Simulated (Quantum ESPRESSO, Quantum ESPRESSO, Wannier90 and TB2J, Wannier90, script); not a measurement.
# Ni: a test of exchange couplings that could not be completed

Aim: exchange couplings of Ni from a Wannier model, and a test of them on the energies of other orders.

Main program and level: Quantum ESPRESSO, Wannier90 and TB2J; PBE, plane waves, collinear spins.

### Step 1. The structure

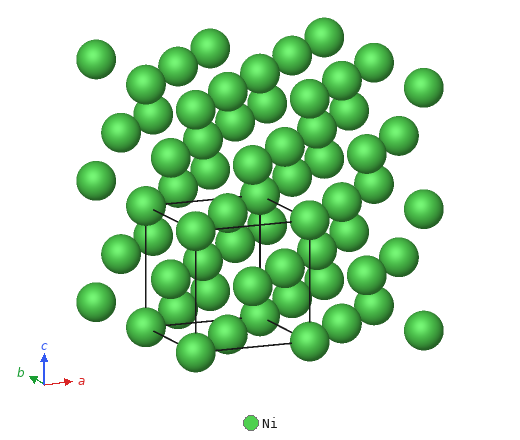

The cell as given, from a free direction (nickel green). 2×2×2 cells are drawn. This picture shows the conventional cell, with its axes. Some periodic images of atoms are drawn too.

Coordinates:

```cif
data_structure
_symmetry_space_group_name_H-M 'Fm-3m'
_symmetry_Int_Tables_number 225
_cell_length_a 3.5239
_cell_length_b 3.5239
_cell_length_c 3.5239
_cell_angle_alpha 90.000
_cell_angle_beta 90.000
_cell_angle_gamma 90.000
_cell_volume 43.76
loop_
_atom_site_label
_atom_site_type_symbol
_atom_site_symmetry_multiplicity
_atom_site_Wyckoff_symbol
_atom_site_fract_x
_atom_site_fract_y
_atom_site_fract_z
_atom_site_occupancy
Ni1 Ni 4 a 0.00000 0.00000 0.00000 1
```

The cell is taken from the Crystallography Open Database. 

### Step 2. Self-consistent run

Isotropic couplings come from the two spin channels of a collinear state, so this run has no spin–orbit coupling. It also sets the energy scale for the windows.

Starting order: parallel moments.

scf.in

```
&control
  calculation = 'scf', prefix = 'w', outdir = './tmp', pseudo_dir = './pseudo'
/
&system
  ibrav = 0, nat = 1, ntyp = 1
  ecutwfc = 100
  occupations = 'smearing', smearing = 'fd', degauss = 0.003675
  nbnd = 16
  nspin = 2
  starting_magnetization(1) = 0.083
/
&electrons
  conv_thr = 1e-09, mixing_beta = 0.4, mixing_mode = 'plain', electron_maxstep = 100
/
CELL_PARAMETERS angstrom
 0.00000000 1.76193500 1.76193500
 1.76193500 0.00000000 1.76193500
 1.76193500 1.76193500 0.00000000
ATOMIC_SPECIES
 Ni 1.0 Ni.upf
ATOMIC_POSITIONS crystal
 Ni 0.00000000 0.00000000 0.00000000
K_POINTS automatic
 7 7 7 0 0 0
```

Command:

```sh
$ OMP_NUM_THREADS=1 mpirun -n 4 pw.x -nk 4 -in scf.in > scf.out
```

Output:

```text
[excerpt: banner, timings and solver notes left out]
Program PWSCF v.7.5 starts
     bravais-lattice index     =            0
     lattice parameter (alat)  =       4.7087  a.u.
     unit-cell volume          =      73.8238 (a.u.)^3
     number of atoms/cell      =            1
     number of atomic types    =            1
     number of electrons       =        18.00
     number of Kohn-Sham states=           16
     kinetic-energy cutoff     =     100.0000  Ry
     charge density cutoff     =     400.0000  Ry
     scf convergence threshold =      1.0E-09
     mixing beta               =       0.4000
     number of iterations used =            8  plain     mixing
     Exchange-correlation= PBE
                           (   1   4   3   4   0   0   0)
     celldm(1)=   4.708730  celldm(2)=   0.000000  celldm(3)=   0.000000
     celldm(4)=   0.000000  celldm(5)=   0.000000  celldm(6)=   0.000000
     crystal axes: (cart. coord. in units of alat)
               a(1) = (   0.000000   0.707107   0.707107 )
               a(2) = (   0.707107   0.000000   0.707107 )
               a(3) = (   0.707107   0.707107   0.000000 )
     reciprocal axes: (cart. coord. in units 2 pi/alat)
               b(1) = ( -0.707107  0.707107  0.707107 )
               b(2) = (  0.707107 -0.707107  0.707107 )
               b(3) = (  0.707107  0.707107 -0.707107 )
     PseudoPot. # 1 for Ni read from file:
     ./pseudo/Ni.upf
     Pseudo is Norm-conserving + core correction, Zval = 18.0
     Generated using ONCVPSP code by D. R. Hamann
     atomic species   valence    mass     pseudopotential
     Ni               18.00     1.00000     Ni( 1.00)
     Starting magnetic structure
     atomic species   magnetization
     Ni              0.083
     48 Sym. Ops., with inversion, found
   Cartesian axes
     site n.     atom                  positions (alat units)
         1        Ni     tau(   1) = (   0.0000000   0.0000000   0.0000000  )
     number of k points=    20  Fermi-Dirac smearing, width (Ry)=  0.0037
                       cart. coord. in units 2pi/alat
        k(    1) = (   0.0000000   0.0000000   0.0000000), wk =   0.0029155
        k(    2) = (   0.1010153   0.1010153  -0.1010153), wk =   0.0233236
        k(    3) = (   0.2020305   0.2020305  -0.2020305), wk =   0.0233236
        k(    4) = (   0.3030458   0.3030458  -0.3030458), wk =   0.0233236
        k(    5) = (   0.2020305  -0.0000000   0.0000000), wk =   0.0174927
        k(    6) = (   0.3030458   0.1010153  -0.1010153), wk =   0.0699708
[... cut ...]
   -84.3780 -44.7913 -44.7473 -44.6715  15.0572  15.9315  16.1708  17.4933
    18.1743  21.1847  28.2643  30.1581  39.3688  41.0555  52.2629  52.7877
          k = 0.6061-0.0000 0.0000 (  1254 PWs)   bands (ev):
   -84.3735 -44.8286 -44.7085 -44.7085  14.1765  15.0150  18.5634  18.7759
    18.7759  19.6594  29.4524  33.5586  33.5586  38.1842  41.7502  62.2326
          k =-0.0000-0.6061 0.6061 (  1244 PWs)   bands (ev):
   -84.3714 -44.8263 -44.7305 -44.7067  14.4747  15.0896  17.8735  18.3733
    18.8285  22.3398  27.9291  29.6214  33.9476  39.3614  44.9307  59.5559
          k = 0.4041 0.2020 0.0000 (  1256 PWs)   bands (ev):
   -84.3853 -44.7788 -44.7011 -44.6685  13.7121  15.8015  16.5434  17.7625
    17.9574  19.2205  32.3162  33.0991  37.7669  44.3765  47.0203  51.1467
          k =-0.2020-0.4041 0.6061 (  1234 PWs)   bands (ev):
   -84.3768 -44.8084 -44.7282 -44.6830  15.0504  15.7323  16.3312  17.5481
    18.5416  21.4924  26.6288  32.9308  34.8338  44.6832  48.0399  53.8343
          k =-0.1010-0.5051 0.7071 (  1235 PWs)   bands (ev):
   -84.3731 -44.8114 -44.7319 -44.7068  14.7200  15.3474  16.9996  18.1658
    18.7736  22.0162  29.9092  29.9584  31.2241  42.9626  46.3571  54.3742
          k = 0.0000-0.4041 0.6061 (  1241 PWs)   bands (ev):
   -84.3722 -44.7843 -44.7709 -44.7032  15.1865  15.6592  16.3687  17.7990
    18.7712  25.2132  25.6437  28.8361  32.1022  44.7791  50.9278  52.0749
     the Fermi energy is    18.5338 ev
!    total energy              =    -335.58046386 Ry
     estimated scf accuracy    <          4.1E-10 Ry
     smearing contrib. (-TS)   =      -0.00114900 Ry
     internal energy E=F+TS    =    -335.57931486 Ry
     The total energy is F=E-TS. E is the sum of the following terms:
     one-electron contribution =    -163.14794748 Ry
     hartree contribution      =      93.49285021 Ry
     xc contribution           =     -42.84837597 Ry
     ewald contribution        =    -223.07584162 Ry
     total magnetization       =     0.74 Bohr mag/cell
     absolute magnetization    =     0.84 Bohr mag/cell
     convergence has been achieved in  11 iterations
     XML data file, charge density, pseudopotentials, collected wavefunctions
     Called by init_run:
     Called by electrons:
     Called by c_bands:
     Called by *egterg:
     Called by h_psi:
                                        0.00s GPU  (     385 calls)
     General routines
     Parallel routines
=------------------------------------------------------------------------------=
   JOB DONE.
=------------------------------------------------------------------------------=
=------------------------------------------------------------------------------=
   JOB DONE.
=------------------------------------------------------------------------------=
```

Run time: 4 s. Hardware: 4 MPI ranks of Arm Neoverse V1, shared host.

Read from the output:

- Fermi energy: 18.53 eV
- magnetization: 0.74 μB
- absolute magnetization: 0.84 μB

Spin moment in the sphere by atom:

```
atom  spin moment in the sphere (μB)
 Ni1                           0.783
```

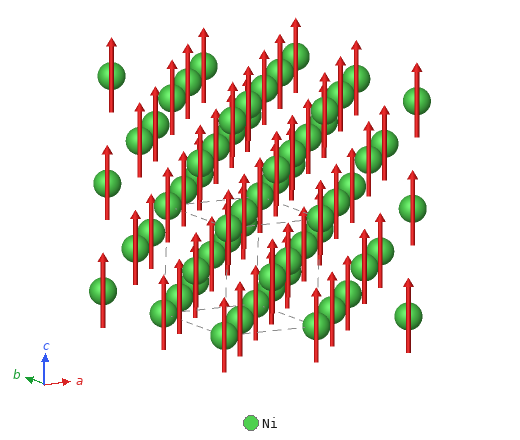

Spin moment in the sphere as arrows, the longest 0.783 μB. Up and down stand for the sign. Arrows give size and sign along the axis of quantisation, drawn up and down the page. 2×2×2 conventional cells are drawn. Some periodic images of atoms are drawn too.

The run ends ferromagnetic, in the typed pattern.

### Step 3. States on the Wannier mesh

This interface needs every point of a uniform mesh, without symmetry, and many empty states for the outer window.

nscf.in

```
&control
  calculation = 'nscf', prefix = 'w', outdir = './tmp', pseudo_dir = './pseudo', verbosity = 'low'
/
&system
  ibrav = 0, nat = 1, ntyp = 1
  ecutwfc = 100
  occupations = 'smearing', smearing = 'fd', degauss = 0.003675
  nbnd = 24
  nspin = 2
  starting_magnetization(1) = 0.083
  nosym = .true., noinv = .true.
/
&electrons
  conv_thr = 1e-09, mixing_beta = 0.4, mixing_mode = 'plain', electron_maxstep = 100, diago_full_acc = .true.
/
CELL_PARAMETERS angstrom
 0.00000000 1.76193500 1.76193500
 1.76193500 0.00000000 1.76193500
 1.76193500 1.76193500 0.00000000
ATOMIC_SPECIES
 Ni 1.0 Ni.upf
ATOMIC_POSITIONS crystal
 Ni 0.00000000 0.00000000 0.00000000
K_POINTS crystal
343
 0.0000000000 0.0000000000 0.0000000000 0.00291545
 0.0000000000 0.0000000000 0.1428571429 0.00291545
 0.0000000000 0.0000000000 0.2857142857 0.00291545
 ... (the rest of the uniform mesh)
```

Command:

```sh
$ OMP_NUM_THREADS=1 mpirun -n 4 pw.x -nk 4 -in nscf.in > nscf.out
```

Output:

```text
[excerpt: banner, timings and solver notes left out]
[banner, memory and clock lines left out]
     bravais-lattice index     =            0
     lattice parameter (alat)  =       4.7087  a.u.
     unit-cell volume          =      73.8238 (a.u.)^3
     number of atoms/cell      =            1
     number of atomic types    =            1
     number of electrons       =        18.00
     number of Kohn-Sham states=           24
     kinetic-energy cutoff     =     100.0000  Ry
     charge density cutoff     =     400.0000  Ry
[...]
new r_m :   0.4125 (alat units)  1.9424 (a.u.) for type    1
     The potential is recalculated from file :
     ./tmp/w.save/charge-density
     Starting wfcs are   10 randomized atomic wfcs +   14 random wfcs
     Band Structure Calculation
     End of band structure calculation
     Number of k-points >= 100: set verbosity='high' to print the bands.
     the Fermi energy is    18.5338 ev
     (compare with:    18.5338 eV, computed in scf)
     XML data file, pseudopotentials, collected wavefunctions
                                        0.00s GPU  (    4283 calls)
                                        0.00s GPU  (    4283 calls)
```

The job ended after 44 s (4 MPI ranks).

### Step 4. The interface to Wannier90, spin up

Overlaps and projections are written for Wannier90; the same call with spin_component = 'down' serves the other channel.

pw2wan.in

```
&inputpp
  outdir = './tmp', prefix = 'w', seedname = 'w_up'
  write_mmn = .true., write_amn = .true., spin_component = 'up'
/
```

Command:

```sh
$ OMP_NUM_THREADS=1 mpirun -n 4 pw2wannier90.x -in pw2wan.in > pw2wannier90_up.out
```

Output:

```text
[excerpt: banner, timings and solver notes left out]
[banner, memory and clock lines left out]
     Reading nscf_save data
     ./tmp/w.save/
     IMPORTANT: XC functional enforced from input :
     Exchange-correlation= PBE
                           (   1   4   3   4   0   0   0)
     Any further DFT definition will be discarded
     Please, verify this is what you really want
     Reading collected, re-writing distributed wavefunctions
      Spin CASE ( up )
  Wannier mode is: standalone
  -----------------
  *** Reading nnkp
  -----------------
[...]
[... cut ...]
    0.000000    0.000000    0.000000  2  4  1    1.000000
    0.000000    0.000000    0.000000  2  5  1    1.000000
  Reading data about k-point neighbours
  All neighbours are found
  Opening pp-files
  *** Compute  A projections
  Number of local k points =      686
  AMN calculated
  ---------------
  *** Compute  M
  ---------------
  Number of local k points =      686
  MMN calculated
  *** Orbital terms are not computed
  *** SHC terms are not computed
  ----------------
  *** Write bands
  ----------------
  *** Plot info is not printed
  *** Parity info is not printed
  ------------
  *** Stop pp
  ------------
     Internal routines:
     Internal routines:
```

The job ended after 15 s (4 MPI ranks).

### Step 5. Wannier90, spin up

The subspace is chosen for smoothness across the zone with the frozen states kept; with no localisation steps the functions are the projections of the trial orbitals on that subspace.

w_up.win

```
num_wann = 9
num_bands = 20
exclude_bands = 1-4
dis_win_max = 73.51
dis_froz_max = 21.53
dis_num_iter = 200
dis_conv_tol = 1e-7
dis_mix_ratio = 0.8
num_iter = 0
conv_tol = 1e-6
conv_window = 4
num_print_cycles = 50
guiding_centres = true
write_hr = true
write_xyz = true
begin projections
f=0.000000,0.000000,0.000000:s;p;d
end projections
begin unit_cell_cart
ang
 0.00000000 1.76193500 1.76193500
 1.76193500 0.00000000 1.76193500
 1.76193500 1.76193500 0.00000000
end unit_cell_cart
begin atoms_frac
Ni 0.00000000 0.00000000 0.00000000
end atoms_frac
mp_grid = 7 7 7
begin kpoints
 0.0000000000 0.0000000000 0.0000000000
 0.0000000000 0.0000000000 0.1428571429
 0.0000000000 0.0000000000 0.2857142857
 ... (the rest of the uniform mesh)
end kpoints
```

Command:

```sh
$ OMP_NUM_THREADS=1 mpirun -n 4 wannier90.x w_up > wannier90_up.out
```

Output:

```text
[excerpt: banners, tables of k-points and intermediate centres left out]
                                    SYSTEM
                                    ------
                              Lattice Vectors (Ang)
                    a_1     0.000000   1.761935   1.761935
                    a_2     1.761935   0.000000   1.761935
                    a_3     1.761935   1.761935   0.000000
                   Unit Cell Volume:      10.93955  (Ang^3)
                        Reciprocal-Space Vectors (Ang^-1)
                    b_1    -1.783035   1.783035   1.783035
[...]
 All done: wannier90 exiting
```

This step gave:

```
gauge-invariant spread : 4.360 Å²
diagonal spread        : 0 Å²
off-diagonal spread    : 3.819 Å²
total spread           : 8.179 Å²
```

Interpolated by postw90 (geninterp) along a path through the zone, the model misses the run's bands near the Fermi energy by 14 meV r.m.s. (71 meV at most).

### Step 6. Wannier90, spin down

w_dn.win is the same file as w_up.win; the overlaps are those of the other spin channel.

Command:

```sh
$ OMP_NUM_THREADS=1 mpirun -n 4 wannier90.x w_dn > wannier90_dn.out
```

Output:

```text
[excerpt: banners, tables of k-points and intermediate centres left out]
                                    SYSTEM
                                    ------
                              Lattice Vectors (Ang)
                    a_1     0.000000   1.761935   1.761935
                    a_2     1.761935   0.000000   1.761935
                    a_3     1.761935   1.761935   0.000000
                   Unit Cell Volume:      10.93955  (Ang^3)
                        Reciprocal-Space Vectors (Ang^-1)
                    b_1    -1.783035   1.783035   1.783035
[...]
|    Tag                                                Ncalls      Time (s)|
 |---------------------------------------------------------------------------|
 All done: wannier90 exiting
```

Numbers from this step:

| Quantity | Value |
| --- | --- |
| gauge-invariant spread | 4.411 Å² |
| diagonal spread | 0 Å² |
| off-diagonal spread | 3.860 Å² |
| total spread | 8.271 Å² |

Interpolated by postw90 (geninterp) along a path through the zone, the model misses the run's bands near the Fermi energy by 8.9 meV r.m.s. (60 meV at most).

[end of part 1 of 2]

[Logs and program files are shortened in this print: banners, set-up blocks, solver, clock and traceback lines can be left out without a mark of their own.]

[Logs are printed without paths, hosts, clocks, repeated set-up lines and the standing remarks that a program may print on its own settings, such as how far it seeks lower states.]

[Hosts, paths, dates, database ids (printed as entryN), source tags and the programs' standing remarks are cut or masked in the printed files.]

[Where a cell is said to come from a database of computed structures, the database is the Materials Project.]

[Lattice constants of own cells that a recipe calls measured were typed without a cited source.]
